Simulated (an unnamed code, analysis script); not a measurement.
# Holding the magnetic moment of MnPd

MnPd, tetragonal, space group P4/mmm (No. 123), a = 2.877 Å and c = 3.585 Å. The total spin moment was held at a series of values (the cell holds 2 atoms), computed with PBEsol in the unnamed code (a plane-wave cutoff of 420 eV and 13 × 13 × 11 k-points). The second plot shows the slope dE/dM, which is the magnetic field needed to hold each moment. Energies count from the state without a moment.

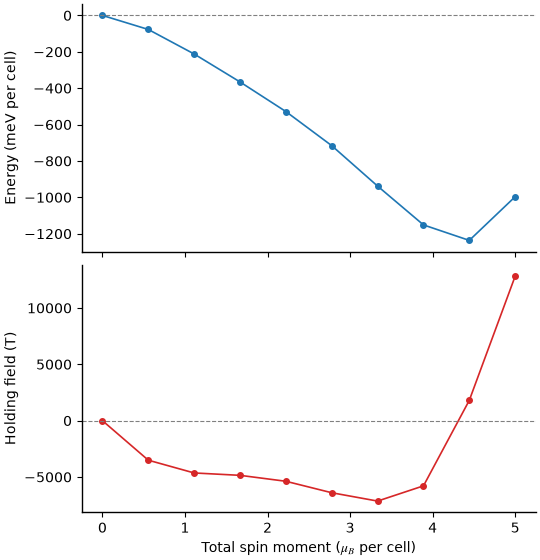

The energy falls as soon as a moment forms, so the state without spin is unstable, as by Stoner's criterion. A run with a free moment settles at 4.34 μB per cell, where the slope vanishes. The lowest point of the curve is 1240 meV below the state without spin. Holding 5.00 μB would take about 13000 T, far more than any laboratory magnet gives. Only uniform moments are compared here, while the real crystal is an antiferromagnet below about 780 K (arXiv:2003.11569).

Wall times in the study that this comes from, which may hold more runs than are used here (unnamed code, MnPd, 2 atoms, k-mesh 13×13×11, cutoff 420 eV), on shared hosts:

| run | level | hardware | runs | wall time |
| --- | --- | --- | --- | --- |
| SCF, from a saved state | PBEsol, spin-polarised | 2 threads of Intel Xeon at 2.50GHz (Skylake/Cascade Lake) | 1 | 17 s |
| SCF | PBEsol | 1 thread of Intel Xeon at 2.50GHz (Skylake/Cascade Lake) | 2 | 18 to 31 s each |
| SCF | PBEsol, spin-polarised | 1 thread of Intel Xeon at 2.50GHz (Skylake/Cascade Lake) | 13 | 26 to 59 s each |

Each time is that of one step. Some steps read the files of earlier runs, which need not all be listed here.
